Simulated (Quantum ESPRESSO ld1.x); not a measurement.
# The series with 36 electrons, Kr to Fm⁶⁴⁺, part 3 of 3

What does a rising nuclear charge do to the levels of a fixed set of electrons? The series is run ion by ion, all in [Kr].

ld1.x of Quantum ESPRESSO 7.5; Dirac Kohn-Sham, relativistic LDA (MacDonald-Vosko exchange, VWN5 correlation), spin-unpolarised, spherical densities, point nucleus. The steps go on from the part before.

## Step 8: Po⁴⁸⁺

The input, ld1.in:

```fortran
 &input
    zed=84.0,
    iswitch=1,
    rel=2,
    dft='RXC-VWN',
    config='[Kr] 5s0 4d0',
    rel_dist='average',
    verbosity='high',
    lsmall=.true.,
    prefix='ld1',
    max_out_wfc=37,
    file_charge='ld1.rho',
 /
```

Launch:

```
OMP_NUM_THREADS=1 ld1.x < ld1.in > ld1.out
```

Output:

```text
     Program LD1 v.7.5 starts

     --------------------------- All-electron run ----------------------------

     dirac relativistic calculation

     atomic number is 84.00
     dft =RXC-VWN   lsd =0 sic =0 latt =0  beta=0.20 tr2=1.0E-14
     Exchange-correlation= RXC-VWN
                           (   3   2   0   0   0   0   0)
     mesh =2131 r(mesh) = 100.40211 a.u. xmin = -8.00 dx = 0.00800
     1 Ry =  13.60569312 eV, c = 137.03599908

     n l j   nl                  e(Ry)          e(Ha)          e(eV)
     Spin orbit split results
     1 0 0.5 1S 1( 2.00)   -6974.058283379   -3487.029141689 -94886.8968255
     2 0 0.5 2S 1( 2.00)   -1407.264758555    -703.632379278 -19146.8124477
     2 1 0.5 2P 1( 2.00)   -1360.571620299    -680.285810149 -18511.5199376
     2 1 1.5 2P 1( 4.00)   -1182.366347952    -591.183173976 -16086.9136892
     3 0 0.5 3S 1( 2.00)    -471.699578944    -235.849789472  -6417.7997174
     3 1 0.5 3P 1( 2.00)    -451.101879938    -225.550939969  -6137.5537456
     3 1 1.5 3P 1( 4.00)    -409.663789322    -204.831894661  -5573.7598011
     4 0 0.5 4S 1( 2.00)    -221.710902416    -110.855451208  -3016.5305003
     4 1 0.5 4P 1( 2.00)    -212.683886387    -106.341943194  -2893.7116904
     4 1 1.5 4P 1( 4.00)    -199.021954452     -99.510977226  -2707.8316370
     3 2 1.5 3D 1( 4.00)    -376.914919128    -188.457459564  -5128.1887231
     3 2 2.5 3D 1( 6.00)    -368.013350110    -184.006675055  -5007.0767068
     5 0 0.5 5S 1( 0.00)    -128.230256735     -64.115128368  -1744.6615222
     4 2 1.5 4D 1( 0.00)    -185.004095184     -92.502047592  -2517.1089456
     4 2 2.5 4D 1( 0.00)    -182.081270746     -91.040635373  -2477.3418932
     Averaged results
     1 0     1S 1( 2.00)   -6974.058283379   -3487.029141689 -94886.8968255
     2 0     2S 1( 2.00)   -1407.264758555    -703.632379278 -19146.8124477
     2 1     2P 1( 6.00)   -1241.768105401    -620.884052700 -16895.1157720
     3 0     3S 1( 2.00)    -471.699578944    -235.849789472  -6417.7997174
     3 1     3P 1( 6.00)    -423.476486194    -211.738243097  -5761.6911160
     4 0     4S 1( 2.00)    -221.710902416    -110.855451208  -3016.5305003
     4 1     4P 1( 6.00)    -203.575931763    -101.787965882  -2769.7916548
     3 2     3D 1(10.00)    -371.573977717    -185.786988859  -5055.5215133
     5 0     5S 1( 0.00)    -128.230256735     -64.115128368  -1744.6615222
     4 2     4D 1( 0.00)    -183.250400521     -91.625200261  -2493.2487142

     final scf error:  4.1E-16 reached in  24 iterations

     Etot =  -41118.483822 Ry,  -20559.241911 Ha, -559445.472567 eV

     Ekin =   48678.774417 Ry,   24339.387209 Ha,  662308.466326 eV
     Encl =  -97463.307177 Ry,  -48731.653588 Ha,-1326055.848197 eV
     Eh   =    8161.392931 Ry,    4080.696466 Ha,  111041.407677 eV
     Exc  =    -495.343994 Ry,    -247.671997 Ha,   -6739.498372 eV

     normalization and overlap integrals

     s(1S/1S) =  1.000000  <r> =   0.0156  <r2> =    0.0003  r(max) =   0.0095
     LC norm =  0.89736327 + SC norm =  0.10263673 =  1.00000000
     s(1S/2S) = -0.000000
     s(1S/3S) = -0.000000
     s(1S/4S) =  0.000000
     s(1S/5S) =  0.000000
     s(2S/2S) =  1.000000  <r> =   0.0649  <r2> =    0.0050  r(max) =   0.0558
     LC norm =  0.97616864 + SC norm =  0.02383136 =  1.00000000
     s(2S/3S) =  0.000000
     s(2S/4S) =  0.000000
     s(2S/5S) =  0.000000
     s(2P/2P) =  1.000000  <r> =   0.0531  <r2> =    0.0035  r(max) =   0.0411
     LC norm =  0.97610129 + SC norm =  0.02389871 =  1.00000000
     s(2P/3P) =  0.000000
     s(2P/4P) =  0.000000
     s(2P/2P) =  1.000000  <r> =   0.0622  <r2> =    0.0047  r(max) =   0.0487
     LC norm =  0.97908842 + SC norm =  0.02091158 =  1.00000000
     s(2P/3P) =  0.000000
     s(2P/4P) =  0.000000
     s(3S/3S) =  1.000000  <r> =   0.1665  <r2> =    0.0318  r(max) =   0.1552
     LC norm =  0.99171634 + SC norm =  0.00828366 =  1.00000000
     s(3S/4S) =  0.000000
     s(3S/5S) =  0.000000
     s(3P/3P) =  1.000000  <r> =   0.1569  <r2> =    0.0287  r(max) =   0.1445
     LC norm =  0.99177797 + SC norm =  0.00822203 =  1.00000000
     s(3P/4P) =  0.000000
     s(3P/3P) =  1.000000  <r> =   0.1725  <r2> =    0.0345  r(max) =   0.1603
     LC norm =  0.99261724 + SC norm =  0.00738276 =  1.00000000
     s(3P/4P) =  0.000000
     s(4S/4S) =  1.000000  <r> =   0.3345  <r2> =    0.1260  r(max) =   0.3293
     LC norm =  0.99636347 + SC norm =  0.00363653 =  1.00000000
     s(4S/5S) =  0.000000
     s(4P/4P) =  1.000000  <r> =   0.3297  <r2> =    0.1235  r(max) =   0.3241
     LC norm =  0.99643327 + SC norm =  0.00356673 =  1.00000000
     s(4P/4P) =  1.000000  <r> =   0.3526  <r2> =    0.1409  r(max) =   0.3483
     LC norm =  0.99669948 + SC norm =  0.00330052 =  1.00000000
     s(3D/3D) =  1.000000  <r> =   0.1491  <r2> =    0.0260  r(max) =   0.1241
     LC norm =  0.99275604 + SC norm =  0.00724396 =  1.00000000
     s(3D/4D) =  0.000000
     s(3D/3D) =  1.000000  <r> =   0.1538  <r2> =    0.0275  r(max) =   0.1281
     LC norm =  0.99297722 + SC norm =  0.00702278 =  1.00000000
     s(3D/4D) =  0.000000
     s(5S/5S) =  1.000000  <r> =   0.5674  <r2> =    0.3605  r(max) =   0.5858
     LC norm =  0.99799790 + SC norm =  0.00200210 =  1.00000000
     s(4D/4D) =  1.000000  <r> =   0.3388  <r2> =    0.1315  r(max) =   0.3319
     LC norm =  0.99684534 + SC norm =  0.00315466 =  1.00000000
     s(4D/4D) =  1.000000  <r> =   0.3451  <r2> =    0.1362  r(max) =   0.3373
     LC norm =  0.99691203 + SC norm =  0.00308797 =  1.00000000

     LC charge = 35.45435657 + SC charge =  0.54564343 = 36.00000000

     ------------------------ End of All-electron run ------------------------
```

Run time: 0.73 s. Hardware: 1 thread of Intel Xeon at 2.60GHz, shared host; peak memory 0.11 GiB.

The top filled level is 4p3/2, -2707.8 eV.

## Step 9: U⁵⁶⁺

Changes to ld1.in since step 8:

```diff
@@ -1,3 +1,3 @@
  &input
-    zed=84.0,
+    zed=92.0,
     iswitch=1,
```

Launch:

```
OMP_NUM_THREADS=1 ld1.x < ld1.in > ld1.out
```

Output:

```text
     Program LD1 v.7.5 starts

     --------------------------- All-electron run ----------------------------

     dirac relativistic calculation

     atomic number is 92.00
     dft =RXC-VWN   lsd =0 sic =0 latt =0  beta=0.20 tr2=1.0E-14
     Exchange-correlation= RXC-VWN
                           (   3   2   0   0   0   0   0)
     mesh =2141 r(mesh) =  99.30654 a.u. xmin = -8.00 dx = 0.00800
     1 Ry =  13.60569312 eV, c = 137.03599908

     n l j   nl                  e(Ry)          e(Ha)          e(eV)
     Spin orbit split results
     1 0 0.5 1S 1( 2.00)   -8678.087968180   -4339.043984090-118071.4017894
     2 0 0.5 2S 1( 2.00)   -1809.567275672    -904.783637836 -24620.4170382
     2 1 0.5 2P 1( 2.00)   -1753.801687056    -876.900843528 -23861.6875527
     2 1 1.5 2P 1( 4.00)   -1476.300662715    -738.150331358 -20086.0937742
     3 0 0.5 3S 1( 2.00)    -619.790753129    -309.895376565  -8432.6827875
     3 1 0.5 3P 1( 2.00)    -595.326415666    -297.663207833  -8099.8285196
     3 1 1.5 3P 1( 4.00)    -529.039025198    -264.519512599  -7197.9426269
     4 0 0.5 4S 1( 2.00)    -295.302885917    -147.651442959  -4017.8004441
     4 1 0.5 4P 1( 2.00)    -284.463709600    -142.231854800  -3870.3259374
     4 1 1.5 4P 1( 4.00)    -262.042488128    -131.021244064  -3565.2696787
     3 2 1.5 3D 1( 4.00)    -491.776807710    -245.888403855  -6690.9643307
     3 2 2.5 3D 1( 6.00)    -478.066680393    -239.033340197  -6504.4285458
     5 0 0.5 5S 1( 0.00)    -171.962352297     -85.981176148  -2339.6669941
     4 2 1.5 4D 1( 0.00)    -245.830946494    -122.915473247  -3344.7004181
     4 2 2.5 4D 1( 0.00)    -241.165714092    -120.582857046  -3281.2266977
     Averaged results
     1 0     1S 1( 2.00)   -8678.087968180   -4339.043984090-118071.4017894
     2 0     2S 1( 2.00)   -1809.567275672    -904.783637836 -24620.4170382
     2 1     2P 1( 6.00)   -1568.801004162    -784.400502081 -21344.6250337
     3 0     3S 1( 2.00)    -619.790753129    -309.895376565  -8432.6827875
     3 1     3P 1( 6.00)    -551.134822021    -275.567411010  -7498.5712578
     4 0     4S 1( 2.00)    -295.302885917    -147.651442959  -4017.8004441
     4 1     4P 1( 6.00)    -269.516228619    -134.758114309  -3666.9550983
     3 2     3D 1(10.00)    -483.550731320    -241.775365660  -6579.0428597
     5 0     5S 1( 0.00)    -171.962352297     -85.981176148  -2339.6669941
     4 2     4D 1( 0.00)    -243.031807053    -121.515903527  -3306.6161859

     final scf error:  1.7E-15 reached in  24 iterations

     Etot =  -51102.100304 Ry,  -25551.050152 Ha, -695279.494672 eV

     Ekin =   63464.706928 Ry,   31732.353464 Ha,  863481.326603 eV
     Encl = -123275.255067 Ry,  -61637.627534 Ha,-1677245.290103 eV
     Eh   =    9248.081908 Ry,    4624.040954 Ha,  125826.564412 eV
     Exc  =    -539.634072 Ry,    -269.817036 Ha,   -7342.095584 eV

     normalization and overlap integrals

     s(1S/1S) =  1.000000  <r> =   0.0137  <r2> =    0.0003  r(max) =   0.0081
     LC norm =  0.87333755 + SC norm =  0.12666245 =  1.00000000
     s(1S/2S) = -0.000000
     s(1S/3S) = -0.000000
     s(1S/4S) =  0.000000
     s(1S/5S) =  0.000000
     s(2S/2S) =  1.000000  <r> =   0.0567  <r2> =    0.0039  r(max) =   0.0485
     LC norm =  0.97008534 + SC norm =  0.02991466 =  1.00000000
     s(2S/3S) =  0.000000
     s(2S/4S) = -0.000000
     s(2S/5S) =  0.000000
     s(2P/2P) =  1.000000  <r> =   0.0459  <r2> =    0.0027  r(max) =   0.0355
     LC norm =  0.97002170 + SC norm =  0.02997830 =  1.00000000
     s(2P/3P) =  0.000000
     s(2P/4P) =  0.000000
     s(2P/2P) =  1.000000  <r> =   0.0561  <r2> =    0.0038  r(max) =   0.0437
     LC norm =  0.97459077 + SC norm =  0.02540923 =  1.00000000
     s(2P/3P) =  0.000000
     s(2P/4P) =  0.000000
     s(3S/3S) =  1.000000  <r> =   0.1457  <r2> =    0.0244  r(max) =   0.1362
     LC norm =  0.98943194 + SC norm =  0.01056806 =  1.00000000
     s(3S/4S) =  0.000000
     s(3S/5S) =  0.000000
     s(3P/3P) =  1.000000  <r> =   0.1367  <r2> =    0.0219  r(max) =   0.1267
     LC norm =  0.98949962 + SC norm =  0.01050038 =  1.00000000
     s(3P/4P) =  0.000000
     s(3P/3P) =  1.000000  <r> =   0.1539  <r2> =    0.0275  r(max) =   0.1429
     LC norm =  0.99079222 + SC norm =  0.00920778 =  1.00000000
     s(3P/4P) =  0.000000
     s(4S/4S) =  1.000000  <r> =   0.2914  <r2> =    0.0958  r(max) =   0.2889
     LC norm =  0.99526495 + SC norm =  0.00473505 =  1.00000000
     s(4S/5S) =  0.000000
     s(4P/4P) =  1.000000  <r> =   0.2862  <r2> =    0.0932  r(max) =   0.2820
     LC norm =  0.99534451 + SC norm =  0.00465549 =  1.00000000
     s(4P/4P) =  1.000000  <r> =   0.3111  <r2> =    0.1098  r(max) =   0.3104
     LC norm =  0.99576563 + SC norm =  0.00423437 =  1.00000000
     s(3D/3D) =  1.000000  <r> =   0.1323  <r2> =    0.0204  r(max) =   0.1106
     LC norm =  0.99094272 + SC norm =  0.00905728 =  1.00000000
     s(3D/4D) =  0.000000
     s(3D/3D) =  1.000000  <r> =   0.1374  <r2> =    0.0219  r(max) =   0.1142
     LC norm =  0.99126552 + SC norm =  0.00873448 =  1.00000000
     s(3D/4D) =  0.000000
     s(5S/5S) =  1.000000  <r> =   0.4926  <r2> =    0.2719  r(max) =   0.5098
     LC norm =  0.99736124 + SC norm =  0.00263876 =  1.00000000
     s(4D/4D) =  1.000000  <r> =   0.2968  <r2> =    0.1010  r(max) =   0.2912
     LC norm =  0.99592850 + SC norm =  0.00407150 =  1.00000000
     s(4D/4D) =  1.000000  <r> =   0.3036  <r2> =    0.1055  r(max) =   0.2983
     LC norm =  0.99602967 + SC norm =  0.00397033 =  1.00000000

     LC charge = 35.32192969 + SC charge =  0.67807031 = 36.00000000

     ------------------------ End of All-electron run ------------------------
```

Run time: 0.69 s. Hardware: 1 thread of Intel Xeon at 2.60GHz, shared host; peak memory 0.11 GiB.

The top filled level is 4p3/2, -3565.3 eV.

## Step 10: Fm⁶⁴⁺

Changes to ld1.in since step 9:

```diff
@@ -1,3 +1,3 @@
  &input
-    zed=92.0,
+    zed=100.0,
     iswitch=1,
```

Launch:

```
OMP_NUM_THREADS=1 ld1.x < ld1.in > ld1.out
```

Output:

```text
     Program LD1 v.7.5 starts

     --------------------------- All-electron run ----------------------------

     dirac relativistic calculation

     atomic number is100.00
     dft =RXC-VWN   lsd =0 sic =0 latt =0  beta=0.20 tr2=1.0E-14
     Exchange-correlation= RXC-VWN
                           (   3   2   0   0   0   0   0)
     mesh =2153 r(mesh) = 100.56757 a.u. xmin = -8.00 dx = 0.00800
     1 Ry =  13.60569312 eV, c = 137.03599908

     n l j   nl                  e(Ry)          e(Ha)          e(eV)
     Spin orbit split results
     1 0 0.5 1S 1( 2.00)  -10681.395422407   -5340.697711204-145327.7882426
     2 0 0.5 2S 1( 2.00)   -2295.475833426   -1147.737916713 -31231.5397608
     2 1 0.5 2P 1( 2.00)   -2228.369355311   -1114.184677656 -30318.5096131
     2 1 1.5 2P 1( 4.00)   -1804.635239784    -902.317619892 -24553.3132714
     3 0 0.5 3S 1( 2.00)    -796.968213851    -398.484106926 -10843.3049464
     3 1 0.5 3P 1( 2.00)    -767.920104763    -383.960052382 -10448.0852884
     3 1 1.5 3P 1( 4.00)    -664.435720958    -332.217860479  -9040.1085193
     4 0 0.5 4S 1( 2.00)    -382.599113970    -191.299556985  -5205.5261338
     4 1 0.5 4P 1( 2.00)    -369.658308617    -184.829154308  -5029.4575074
     4 1 1.5 4P 1( 4.00)    -334.004491810    -167.002245905  -4544.3626173
     3 2 1.5 3D 1( 4.00)    -622.490484618    -311.245242309  -8469.4145057
     3 2 2.5 3D 1( 6.00)    -602.201968270    -301.100984135  -8193.3751783
     5 0 0.5 5S 1( 0.00)    -223.566817572    -111.783408786  -3041.7815124
     4 2 1.5 4D 1( 0.00)    -315.535715882    -157.767857941  -4293.0821196
     4 2 2.5 4D 1( 0.00)    -308.434391135    -154.217195568  -4196.4636744
     Averaged results
     1 0     1S 1( 2.00)  -10681.395422407   -5340.697711204-145327.7882426
     2 0     2S 1( 2.00)   -2295.475833426   -1147.737916713 -31231.5397608
     2 1     2P 1( 6.00)   -1945.879944960    -972.939972480 -26475.0453853
     3 0     3S 1( 2.00)    -796.968213851    -398.484106926 -10843.3049464
     3 1     3P 1( 6.00)    -698.930515560    -349.465257780  -9509.4341090
     4 0     4S 1( 2.00)    -382.599113970    -191.299556985  -5205.5261338
     4 1     4P 1( 6.00)    -345.889097412    -172.944548706  -4706.0609140
     3 2     3D 1(10.00)    -610.317374809    -305.158687405  -8303.7909093
     5 0     5S 1( 0.00)    -223.566817572    -111.783408786  -3041.7815124
     4 2     4D 1( 0.00)    -311.274921034    -155.637460517  -4235.1110525

     final scf error:  3.0E-15 reached in  24 iterations

     Etot =  -62643.178373 Ry,  -31321.589187 Ha, -852303.861197 eV

     Ekin =   82727.881241 Ry,   41363.940620 Ha, 1125570.164876 eV
     Encl = -155197.110852 Ry,  -77598.555426 Ha,-2111564.263832 eV
     Eh   =   10405.883862 Ry,    5202.941931 Ha,  141579.262497 eV
     Exc  =    -579.832624 Ry,    -289.916312 Ha,   -7889.024738 eV

     normalization and overlap integrals

     s(1S/1S) =  1.000000  <r> =   0.0120  <r2> =    0.0002  r(max) =   0.0069
     LC norm =  0.84518682 + SC norm =  0.15481318 =  1.00000000
     s(1S/2S) = -0.000000
     s(1S/3S) = -0.000000
     s(1S/4S) = -0.000000
     s(1S/5S) = -0.000000
     s(2S/2S) =  1.000000  <r> =   0.0496  <r2> =    0.0030  r(max) =   0.0425
     LC norm =  0.96280668 + SC norm =  0.03719332 =  1.00000000
     s(2S/3S) = -0.000000
     s(2S/4S) = -0.000000
     s(2S/5S) =  0.000000
     s(2P/2P) =  1.000000  <r> =   0.0397  <r2> =    0.0020  r(max) =   0.0304
     LC norm =  0.96275831 + SC norm =  0.03724169 =  1.00000000
     s(2P/3P) =  0.000000
     s(2P/4P) =  0.000000
     s(2P/2P) =  1.000000  <r> =   0.0510  <r2> =    0.0032  r(max) =   0.0396
     LC norm =  0.96963034 + SC norm =  0.03036966 =  1.00000000
     s(2P/3P) =  0.000000
     s(2P/4P) =  0.000000
     s(3S/3S) =  1.000000  <r> =   0.1280  <r2> =    0.0189  r(max) =   0.1204
     LC norm =  0.98671820 + SC norm =  0.01328180 =  1.00000000
     s(3S/4S) =  0.000000
     s(3S/5S) =  0.000000
     s(3P/3P) =  1.000000  <r> =   0.1195  <r2> =    0.0168  r(max) =   0.1111
     LC norm =  0.98679464 + SC norm =  0.01320536 =  1.00000000
     s(3P/4P) =  0.000000
     s(3P/3P) =  1.000000  <r> =   0.1386  <r2> =    0.0223  r(max) =   0.1294
     LC norm =  0.98875094 + SC norm =  0.01124906 =  1.00000000
     s(3P/4P) =  0.000000
     s(4S/4S) =  1.000000  <r> =   0.2559  <r2> =    0.0740  r(max) =   0.2533
     LC norm =  0.99396995 + SC norm =  0.00603005 =  1.00000000
     s(4S/5S) =  0.000000
     s(4P/4P) =  1.000000  <r> =   0.2505  <r2> =    0.0715  r(max) =   0.2473
     LC norm =  0.99406132 + SC norm =  0.00593868 =  1.00000000
     s(4P/4P) =  1.000000  <r> =   0.2780  <r2> =    0.0877  r(max) =   0.2766
     LC norm =  0.99471185 + SC norm =  0.00528815 =  1.00000000
     s(3D/3D) =  1.000000  <r> =   0.1186  <r2> =    0.0164  r(max) =   0.0993
     LC norm =  0.98891448 + SC norm =  0.01108552 =  1.00000000
     s(3D/4D) =  0.000000
     s(3D/3D) =  1.000000  <r> =   0.1240  <r2> =    0.0178  r(max) =   0.1034
     LC norm =  0.98937130 + SC norm =  0.01062870 =  1.00000000
     s(3D/4D) =  0.000000
     s(5S/5S) =  1.000000  <r> =   0.4323  <r2> =    0.2096  r(max) =   0.4470
     LC norm =  0.99661459 + SC norm =  0.00338541 =  1.00000000
     s(4D/4D) =  1.000000  <r> =   0.2637  <r2> =    0.0798  r(max) =   0.2595
     LC norm =  0.99489273 + SC norm =  0.00510727 =  1.00000000
     s(4D/4D) =  1.000000  <r> =   0.2709  <r2> =    0.0841  r(max) =   0.2679
     LC norm =  0.99504041 + SC norm =  0.00495959 =  1.00000000

     LC charge = 35.16885009 + SC charge =  0.83114991 = 36.00000000

     ------------------------ End of All-electron run ------------------------
```

Wall time 0.73 s (1 thread of Intel Xeon at 2.60GHz, shared host); peak memory 0.11 GiB.

Highest occupied level: 4p3/2 at -4544.4 eV.

## Step 11: What came out

The summary covers parts 1 to 3.

```csv
ion,E (hartree),ε(3d3/2) (eV),ε(3d5/2) (eV),ε(4s1/2) (eV),ε(4p1/2) (eV),ε(4p3/2) (eV),<r>(4p3/2) (bohr)
Kr,-2784.199,-82.509,-81.206,-23.167,-9.832,-9.182,1.961
Ru⁸⁺,-4505.32,-411.67,-407.30,-201.37,-172.04,-167.89,1.038
Te¹⁶⁺,-6686.93,-950.30,-939.35,-505.47,-459.76,-447.15,0.7413
Nd²⁴⁺,-9349.30,-1690.2,-1667.1,-932.69,-869.82,-840.45,0.5807
Er³²⁺,-12520.90,-2631.5,-2588.1,-1487.7,-1406.6,-1347.5,0.4780
Os⁴⁰⁺,-16240.14,-3776.4,-3701.6,-2178.5,-2077.6,-1969.3,0.4061
Po⁴⁸⁺,-20559.24,-5128.2,-5007.1,-3016.5,-2893.7,-2707.8,0.3526
U⁵⁶⁺,-25551.05,-6691.0,-6504.4,-4017.8,-3870.3,-3565.3,0.3111
Fm⁶⁴⁺,-31321.59,-8469.4,-8193.4,-5205.5,-5029.5,-4544.4,0.2780
```

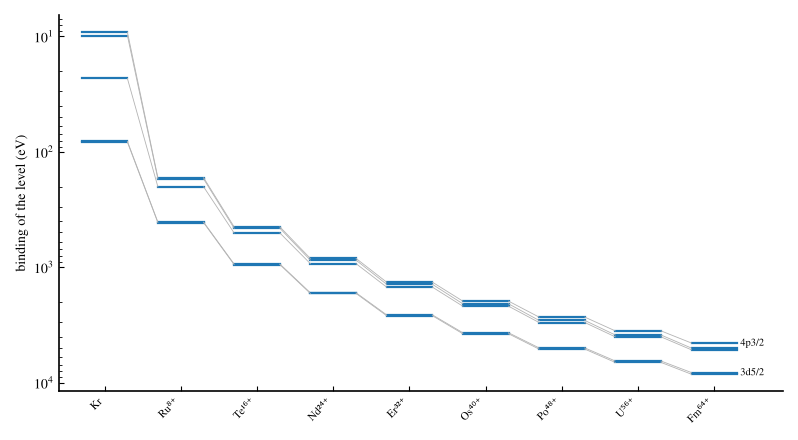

The outer levels along the series, on a logarithmic scale; empty levels red.

In words: Between Kr and Fm⁶⁴⁺, 4p3/2 binds 495 times more strongly and its mean radius falls by a factor 7.06. The order of these tabulated levels, which need not hold every outer shell, does not change along the series. The configuration is held, so it need not be the ground state of every ion.
